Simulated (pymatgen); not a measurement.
# KVF₃ seen with X-rays and with neutrons

KVF₃, cubic, space group Pm3̄m (No. 221); a = 4.131 Å. The two patterns below are simulations from the same structure, for Cu Kα radiation (1.5418 Å) and neutrons of 2.0775 Å (without magnetic scattering). The axis Q = 4π sin θ/λ doesn’t depend on the wavelength, so lines of the same planes stand at the same place.

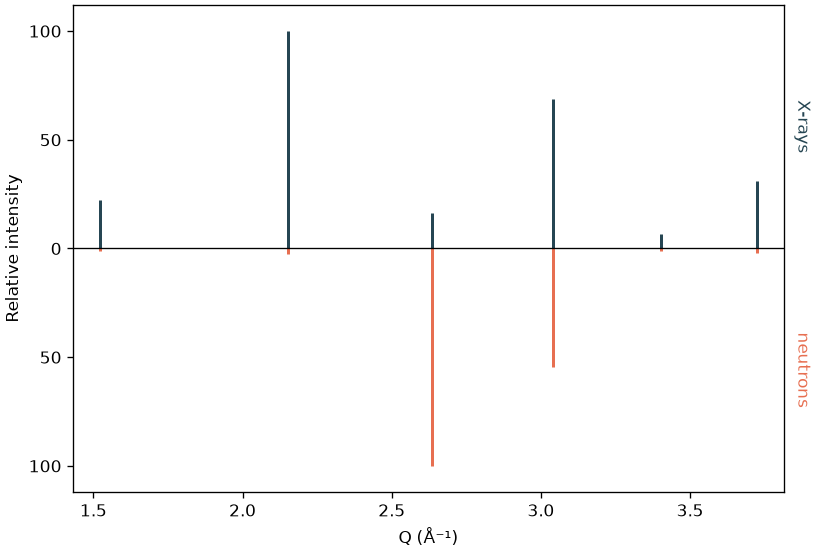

In the range that both cover, (110) (d = 2.921 Å) is the strongest line with X-rays and (111) (d = 2.385 Å) with neutrons. (111) goes from 16 % with X-rays to 100 % with neutrons. (110) goes from 100 % with X-rays to 3 % with neutrons. X-rays scatter from electrons, so V with 23 of them outweighs F with 9, and the atoms' scattering falls off towards high Q. Neutrons scatter from nuclei, without such a fall-off, and with scattering lengths that have nothing to do with the number of electrons: −0.4 fm for V, 3.7 fm for K and 5.7 fm for F. The negative sign of V means a phase opposite to that of the other nuclei. The X-ray pattern was computed with B factors of 1.1 to 1.4 Å², the neutron pattern with the atoms at rest. Both patterns are scaled to their strongest line in the range shown; lines under about 0.5 % are missing.

Wall times of the underlying runs (pymatgen, KVF3), all on 1 thread of Intel Xeon 6975P-C (Granite Rapids), shared host:

| run | wall time |
| --- | --- |
| X-ray powder pattern | 2.4 s |
| neutron powder pattern | 2.2 s |
